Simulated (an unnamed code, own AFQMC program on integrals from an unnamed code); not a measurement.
# ZrB (quartet): AFQMC on the coupled-cluster ladder at distance Zr1–B2 = 2.019 Å, def2-SVP, part 2 of 2

unnamed code, Gaussian basis, and an in-house AFQMC program on its integrals; all values are calculated; def2-SVP, frozen cores.

**9. CCSDT(Q) on UHF**

in.yaml

```yaml
crystal:
  periodic: [false, false, false]
  atoms:
    - {symbol: Zr, position_ang: [0.000000, 0.000000, 0.000000]}
    - {symbol: B, position_ang: [0.000000, 0.000000, 2.018882]}
basis:
  gaussian: {orbitals: def2-SVP}
magnetization: {spin_polarized: true, initial_magnetization: 3}
correlation: {method: ccsdt_q, electrons: outside_noble_gas}
```

Run with:

```console
> dft run in.yaml --threads 1 --pin off --events-out ev --progress --plain --max-ram 1382MiB
```

Standard output:

```text
Functional definition: HF
  name "HF"
  cite "Fock, Z. Phys. 61, 126 (1930) doi:10.1007/BF01340294"
  parent pbe
  exchange = exact_x
  correlation = 0
798 factors; integrals over basis functions are off by at most 9.7e-8 eV
mean field evaluation 1: about -1928.5514 eV, gradient 1.4e1 eV
mean field evaluation 2: about -1928.6227 eV, gradient 1.4e1 eV
mean field evaluation 4: about -1930.5361 eV, gradient 1.9e0 eV
mean field evaluation 8: about -1930.7314 eV, gradient 3.5e-1 eV
mean field evaluation 16: about -1930.7463 eV, gradient 6.5e-2 eV
mean field evaluation 32: about -1930.7506 eV, gradient 1.9e-3 eV
mean field evaluation 64: about -1929.3516 eV, gradient 6.5e0 eV
mean field evaluation 96: about -1931.0364 eV, gradient 2.8e-3 eV
mean field evaluation 128: about -1930.9108 eV, gradient 1.0e-1 eV
mean field evaluation 160: about -1930.6970 eV, gradient 3.0e-1 eV
mean field evaluation 192: about -1930.7506 eV, gradient 4.0e-3 eV
mean field evaluation 224: about -1924.8954 eV, gradient 1.2e1 eV
mean field evaluation 256: about -1929.9797 eV, gradient 1.7e0 eV
mean field evaluation 288: about -1931.0515 eV, gradient 5.0e-1 eV
mean field evaluation 320: about -1930.7506 eV, gradient 2.8e-4 eV
mean field evaluation 352: about -1931.0195 eV, gradient 9.3e-1 eV
mean field evaluation 384: about -1930.9546 eV, gradient 3.1e-1 eV
mean field evaluation 416: about -1930.3175 eV, gradient 5.3e0 eV
mean field evaluation 448: about -1930.1825 eV, gradient 7.8e0 eV
mean field evaluation 480: about -1931.0551 eV, gradient 2.6e-1 eV
mean field evaluation 512: about -1929.4631 eV, gradient 1.5e0 eV
mean field evaluation 544: about -1930.9856 eV, gradient 5.0e-1 eV
mean field evaluation 576: about -1928.8036 eV, gradient 1.1e1 eV
mean field evaluation 608: about -1929.9336 eV, gradient 1.3e0 eV
mean field evaluation 640: about -1930.9152 eV, gradient 4.5e-3 eV
mean field evaluation 672: about -1924.8311 eV, gradient 1.9e1 eV
mean field evaluation 704: about -1927.5167 eV, gradient 1.1e1 eV
mean field evaluation 736: about -1929.8011 eV, gradient 1.7e0 eV
mean field evaluation 768: about -1929.7609 eV, gradient 2.0e0 eV
mean field evaluation 800: about -1929.4867 eV, gradient 2.9e-1 eV
mean field evaluation 832: about -1929.4894 eV, gradient 1.7e-1 eV
mean field evaluation 864: about -1930.6265 eV, gradient 3.3e-3 eV
mean field evaluation 896: about -1930.6265 eV, gradient 3.6e-4 eV
mean field evaluation 928: about -1929.6987 eV, gradient 1.6e-2 eV
mean field evaluation 960: about -1930.6234 eV, gradient 1.2e-1 eV
mean field evaluation 992: about -1929.7897 eV, gradient 1.8e-1 eV
mean field evaluation 1024: about -1929.6928 eV, gradient 1.6e0 eV
mean field evaluation 1056: about -1930.9127 eV, gradient 1.3e-1 eV
mean field evaluation 1088: about -1930.9152 eV, gradient 5.0e-3 eV
mean field evaluation 1120: about -1930.7517 eV, gradient 1.5e-3 eV
mean field evaluation 1152: about -1929.9752 eV, gradient 7.8e-1 eV
mean field evaluation 1184: about -1929.8531 eV, gradient 6.6e-1 eV
mean field evaluation 1216: about -1929.6050 eV, gradient 1.8e-1 eV
mean field evaluation 1248: about -1929.5890 eV, gradient 4.9e-3 eV
mean field evaluation 1280: about -1929.5890 eV, gradient 8.8e-3 eV
mean field evaluation 1312: about -1930.9226 eV, gradient 2.6e-2 eV
mean field evaluation 1344: about -1929.7747 eV, gradient 1.1e0 eV
mean field evaluation 1376: about -1930.0460 eV, gradient 2.3e0 eV
mean field evaluation 1408: about -1930.7517 eV, gradient 8.9e-4 eV
mean field evaluation 1440: about -1929.5890 eV, gradient 6.2e-3 eV
mean field evaluation 1472: about -1930.8650 eV, gradient 9.8e-1 eV
mean field evaluation 1504: about -1929.5674 eV, gradient 1.2e1 eV
mean field evaluation 1536: about -1929.8720 eV, gradient 8.0e0 eV
mean field evaluation 1568: about -1928.3213 eV, gradient 3.8e0 eV
mean field evaluation 1600: about -1929.0383 eV, gradient 8.3e0 eV
mean field evaluation 1632: about -1928.1490 eV, gradient 1.1e1 eV
mean field evaluation 1664: about -1925.3218 eV, gradient 1.5e1 eV
mean field evaluation 1696: about -1926.9453 eV, gradient 8.5e0 eV
mean field evaluation 1728: about -1929.4122 eV, gradient 7.0e0 eV
mean field evaluation 1760: about -1930.9229 eV, gradient 1.9e-5 eV
mean field -1931.05839088 eV, -70.9650869463 hartree, gradient 2.9e-6 eV, S^2 4.589453; 27 other end points of the search recorded, 0 dependent functions left out
determinant -1931.05839088 eV, -70.9650869463 hartree, with singles and doubles -1934.72501926 eV, -71.0998330541 hartree
determinant -1931.03638049 eV, -70.9642780797 hartree, with singles and doubles -1934.33238038 eV, -71.0854038415 hartree
determinant -1930.92292558 eV, -70.9601086884 hartree, with singles and doubles -1934.40234638 eV, -71.0879750444 hartree
determinant -1930.92270906 eV, -70.9601007314 hartree, with singles and doubles -1934.26597075 eV, -71.0829633325 hartree
determinant -1930.91516899 eV, -70.9598236393 hartree, with singles and doubles -1934.26309445 eV, -71.0828576305 hartree
determinant -1930.77524119 eV, -70.9546813872 hartree, with singles and doubles -1934.80893741 eV, -71.1029169892 hartree
determinant -1930.75170358 eV, -70.9538163961 hartree, with singles and doubles -1934.80954804 eV, -71.1029394295 hartree
determinant -1930.62654242 eV, -70.9492168083 hartree, with singles and doubles -1934.84718441 eV, -71.1043225404 hartree
determinant -1929.69866597 eV, -70.9151179776 hartree, with singles and doubles -1933.73454464 eV, -71.0634337831 hartree
determinant -1931.05839088 eV, -70.9650869463 hartree, with singles and doubles -1934.74403409 eV, -71.1005318363 hartree
determinant -1931.03638049 eV, -70.9642780797 hartree, with singles and doubles -1934.36293696 eV, -71.0865267750 hartree
determinant -1930.92292558 eV, -70.9601086884 hartree, with singles and doubles -1934.46935896 eV, -71.0904377114 hartree
determinant -1930.77524119 eV, -70.9546813872 hartree, with singles and doubles -1934.83189868 eV, -71.1037608004 hartree
determinant -1930.75170358 eV, -70.9538163961 hartree, with singles and doubles -1934.83462600 eV, -71.1038610275 hartree
determinant -1930.62654242 eV, -70.9492168083 hartree, with singles and doubles -1934.84972180 eV, -71.1044157880 hartree
mean field evaluation 1792: about -1930.6265 eV, gradient 8.2e-5 eV
5 core orbitals not correlated: weight in the atoms' cores, before any rotation towards them, 0.995 or more for the frozen orbitals, at most 0.003 for the correlated occupied ones
reference -1930.62654237 eV, -70.9492168064 hartree; 5, 2 occupied and 35, 38 virtual orbitals, 798 factors
second order -3.79867471 eV of doubles, -0.00000000 eV of singles
cycle   1  -3.90672704 eV  change   -1.1e-1 eV  update   1.2e-1
cycle   2  -4.25469140 eV  change   -3.5e-1 eV  update   6.4e-2
cycle   3  -4.54183565 eV  change   -2.9e-1 eV  update   4.0e-2
cycle   4  -4.53881786 eV  change    3.0e-3 eV  update   1.9e-2
cycle   5  -4.53895346 eV  change   -1.4e-4 eV  update   1.4e-2
cycle   6  -4.55632100 eV  change   -1.7e-2 eV  update   7.4e-3
cycle   7  -4.55977817 eV  change   -3.5e-3 eV  update   5.8e-3
cycle   8  -4.55949651 eV  change    2.8e-4 eV  update   4.5e-3
cycle   9  -4.56595924 eV  change   -6.5e-3 eV  update   3.4e-3
cycle  10  -4.56696555 eV  change   -1.0e-3 eV  update   2.3e-3
cycle  11  -4.56807858 eV  change   -1.1e-3 eV  update   1.6e-3
cycle  12  -4.56902974 eV  change   -9.5e-4 eV  update   1.0e-3
cycle  13  -4.56936958 eV  change   -3.4e-4 eV  update   6.9e-4
cycle  14  -4.56998180 eV  change   -6.1e-4 eV  update   4.2e-4
cycle  15  -4.57013123 eV  change   -1.5e-4 eV  update   3.1e-4
cycle  16  -4.56998307 eV  change    1.5e-4 eV  update   2.4e-4
cycle  17  -4.56996756 eV  change    1.6e-5 eV  update   1.7e-4
cycle  18  -4.56989184 eV  change    7.6e-5 eV  update   1.1e-4
cycle  19  -4.56986328 eV  change    2.9e-5 eV  update   7.2e-5
cycle  20  -4.56990421 eV  change   -4.1e-5 eV  update   4.9e-5
cycle  21  -4.56991386 eV  change   -9.7e-6 eV  update   3.5e-5
cycle  22  -4.56991487 eV  change   -1.0e-6 eV  update   2.7e-5
cycle  23  -4.56993028 eV  change   -1.5e-5 eV  update   2.2e-5
cycle  24  -4.56993632 eV  change   -6.0e-6 eV  update   1.7e-5
cycle  25  -4.56995056 eV  change   -1.4e-5 eV  update   1.4e-5
cycle  26  -4.56995874 eV  change   -8.2e-6 eV  update   1.0e-5
cycle  27  -4.56995897 eV  change   -2.4e-7 eV  update   6.9e-6
cycle  28  -4.56996011 eV  change   -1.1e-6 eV  update   4.9e-6
cycle  29  -4.56996255 eV  change   -2.4e-6 eV  update   3.7e-6
cycle  30  -4.56996297 eV  change   -4.2e-7 eV  update   2.8e-6
cycle  31  -4.56996528 eV  change   -2.3e-6 eV  update   2.1e-6
cycle  32  -4.56996610 eV  change   -8.3e-7 eV  update   1.5e-6
cycle  33  -4.56996592 eV  change    1.8e-7 eV  update   1.0e-6
cycle  34  -4.56996623 eV  change   -3.0e-7 eV  update   7.5e-7
perturbative correction -0.04546346 eV, -0.0016707513 hartree
Total energy: -1935.24197206 eV, -71.1188307189 hartree
```

It took 37 s on 1 thread of Arm Neoverse V2, shared host.

From the report: ⟨S²⟩ of the determinant 3.775 (pure quartet: 3.75); correlation -4.6154 eV; T1 0.049; largest double amplitude 0.13.

**10. Phaseless AFQMC, single-determinant trial on UHF**

It reads the integrals that the CCSD(T) run on this determinant wrote.

Run with:

```console
> afqmc ham --method phaseless --trial hf --walkers 120 --populations 1 --least-time 40 --time-step 0.005 --steps-per-block 20 --equilibration-blocks 160 --max-blocks 600 --target-error 0.0009600000000000001 --factor-cut 1e-05 --start spin_pure --seed 7251 --taylor-order 6
```

Standard output:

```text
orbitals 40  electrons 5 2  factors 332 of 474
reference energy -70.94921651 Eh
CCSD correlation -0.15519887 Eh in 18 cycles, weight of the determinant in the CISD state 0.8398
energy of the start -70.949351 Eh
 block  time / (1/Eh)  mean weight  energy / Eh
     1     0.100  0.9990  -70.968185
     2     0.200  1.0021  -70.985427
     3     0.300  0.9996  -70.997790
     4     0.400  1.0008  -71.007404
     5     0.500  1.0007  -71.015057
     6     0.600  1.0003  -71.018693
     7     0.700  1.0004  -71.028144
     8     0.800  0.9999  -71.040806
     9     0.900  1.0005  -71.044078
    10     1.000  0.9995  -71.056803
    20     2.000  0.9994  -71.085412
    39     3.900  1.0008  -71.085327
    58     5.800  1.0005  -71.090748
    77     7.700  0.9997  -71.116409
    96     9.600  1.0010  -71.124460
   115    11.500  0.9997  -71.108305
   134    13.400  1.0001  -71.076110
   153    15.300  0.9994  -71.089361
   172    17.200  0.9986  -71.136327
   191    19.100  1.0012  -71.097568
   210    21.000  0.9989  -71.080182
   229    22.900  0.9995  -71.111709
   248    24.800  0.9996  -71.114037
   267    26.700  0.9947  -71.091079
   286    28.600  0.9996  -71.086426
   305    30.500  0.9919  -71.066681
   324    32.400  1.0010  -71.104871
   343    34.300  1.0009  -71.125018
   362    36.200  1.0012  -71.112440
   381    38.100  1.0011  -71.112876
   400    40.000  0.9992  -71.137247
   419    41.900  1.0003  -71.120924
   438    43.800  1.0019  -71.129584
   457    45.700  1.0020  -71.081598
   476    47.600  1.0007  -71.089770
   495    49.500  1.0013  -71.071342
   514    51.400  0.9996  -71.062519
   533    53.300  0.9996  -71.102554
   552    55.200  1.0006  -71.110051
   571    57.100  0.9982  -71.089090
   590    59.000  1.0012  -71.098167
   609    60.900  1.0013  -71.074358
   628    62.800  0.9998  -71.102964
   647    64.700  1.0017  -71.099520
   666    66.600  1.0018  -71.099861
   685    68.500  1.0022  -71.090589
   704    70.400  0.9993  -71.107015
   723    72.300  0.9999  -71.100605
   742    74.200  1.0015  -71.091228
blocks merged  error / Eh  count
     1  0.000739  600
     2  0.000993  300
     4  0.001289  150
     8  0.001668  75
    16  0.002117  37
    32  0.002675  18
    64  0.003466  9
energy -71.101330 +/- 0.002675 Eh
```

Energy -1934.7658 ± 0.0728 eV. The run doesn't count as converged. Caveats: constraint bias not in the error; error not settled; halves of the run differ; error above the target. The error still grows with block length (0.0576 to 0.0943 eV), so the bar may be too small.

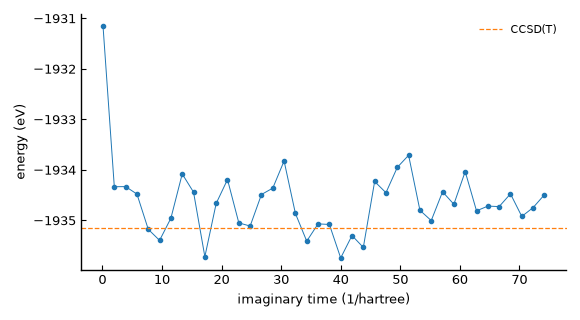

Block energies along the walk.

**11. Free-projection AFQMC, CISD trial on UHF**

It reads the integrals that the CCSD(T) run on this determinant wrote.

Run with:

```console
> afqmc ham --method free --trial cisd --walkers 60 --time-step 0.03 --max-blocks 80 --target-error 0.00032 --factor-cut 1e-05 --seed 44 --times 0,0.3,0.6,1.2,1.8,2.4,3.6,4.8,6 --taylor-order 8
```

Standard output:

```text
orbitals 40  electrons 5 2  factors 332 of 474
reference energy -70.94921651 Eh
CCSD correlation -0.15519887 Eh in 18 cycles, weight of the determinant in the CISD state 0.8398
repeat  energy at the last time / Eh  error
    10  -71.116860  0.002798
    20  -71.120381  0.001994
    30  -71.120425  0.001726
    40  -71.119649  0.001500
    50  -71.119155  0.001252
    60  -71.118749  0.001184
    70  -71.118760  0.001063
    80  -71.118597  0.000953
time / (1/Eh)  energy / Eh  error  mean overlap
  0.00  -71.104454  0.000168  1.1917
  0.30  -71.109855  0.000213  1.1872
  0.60  -71.112772  0.000251  1.1878
  1.20  -71.114945  0.000329  1.1985
  1.80  -71.115983  0.000323  1.2180
  2.40  -71.117080  0.000404  1.2185
  3.60  -71.118038  0.000494  1.2402
  4.80  -71.118109  0.000684  1.2693
  6.00  -71.118597  0.000953  1.2652
energy -71.118597 +/- 0.000953 Eh
```

Hardware: 1 thread of Arm Neoverse V2, shared host.

Energy -1935.2356 ± 0.0259 eV. Caveats: remainder of the start not in the error; error above the target.

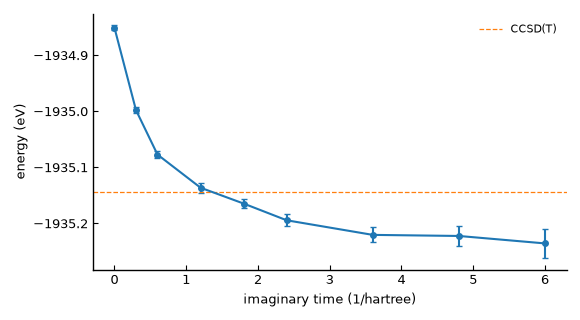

Energy against projection time, with error bars.

**12. AFQMC on the ladder**

On the UHF determinant, counted from CCSDT(Q) (a yardstick, not exact):

```
                                                   level  energy (eV)  from CCSDT(Q) (meV)  statistical error (meV)
                                                      HF   -1930.6265              +4615.4                                  
                                                     MP2   -1934.4252               +816.8                                  
                                                    CCSD   -1934.8497               +392.3                                  
                                                 CCSD(T)   -1935.1432                +98.7                                  
                                                CCSDT(Q)   -1935.2420                  0.0                                  
Free-projection AFQMC, CISD trial, step 0.03, 60 walkers   -1935.2356                 +6.4                     25.9
```

The functionals' totals stand on their own zeros and serve differences with other points: PBE -1948.115 eV; r2SCAN -1948.920 eV; PBE0 -1947.426 eV; B3LYP -1949.211 eV; wB97M-V -1945.809 eV; B2PLYP -1943.240 eV.

**13. Outcome**

This closing draws on all 2 parts.

```
                                              quantity            value
                          CCSD(T) on UHF from CCSDT(Q)        +98.7 meV
Free-projection AFQMC, CISD trial on UHF from CCSDT(Q)  +6.4 ± 25.9 meV
```

**Reading.** Free projection has no constraint; at the last time it gives +6.4 ± 25.9 meV, and from a start that isn't spin pure other spins can mix in. Error bars are statistical and leave out the constraint, the time step and what remains of the start. Zr carries a core potential, and spin-orbit coupling is left out.
